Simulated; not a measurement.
# Which axis? Three views of MnNbP

MnNbP, orthorhombic, space group Pnma (No. 62), a = 6.029 Å, b = 3.542 Å and c = 6.963 Å. This is the relaxed structure, by PBEsol with D3(BJ) dispersion.

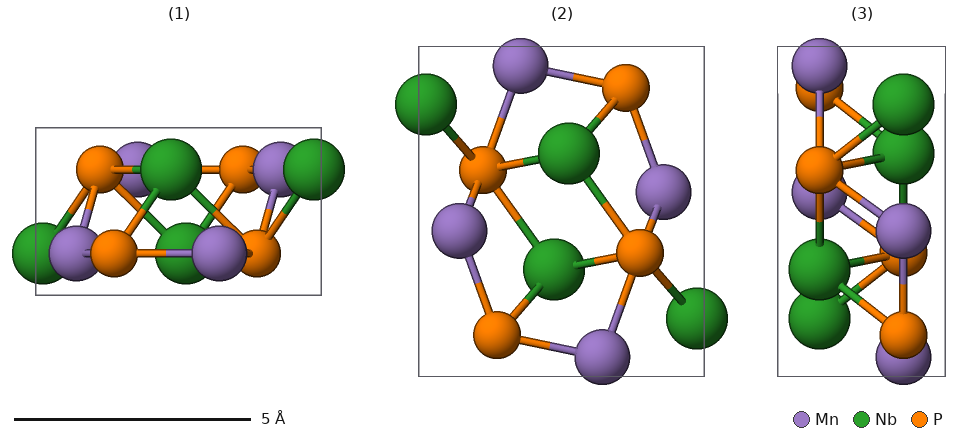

**Panel (1) looks down which axis?** Down c: its outline is spanned by a and b (6.03 by 3.54 Å), which the scale bar confirms.

**Panel (2) looks down which axis?** Down b: its outline is spanned by a and c (6.03 by 6.96 Å), which the scale bar confirms.

**Panel (3) looks down which axis?** Down a: its outline is spanned by b and c (3.54 by 6.96 Å), which the scale bar confirms.

The run (cell relaxation, PBEsol+D3(BJ), spin-polarised, MnNbP, 12 atoms, k-mesh 6×8×4, cutoff 420 eV) took 4.6 min on 8 threads of Arm Neoverse V1, shared host.
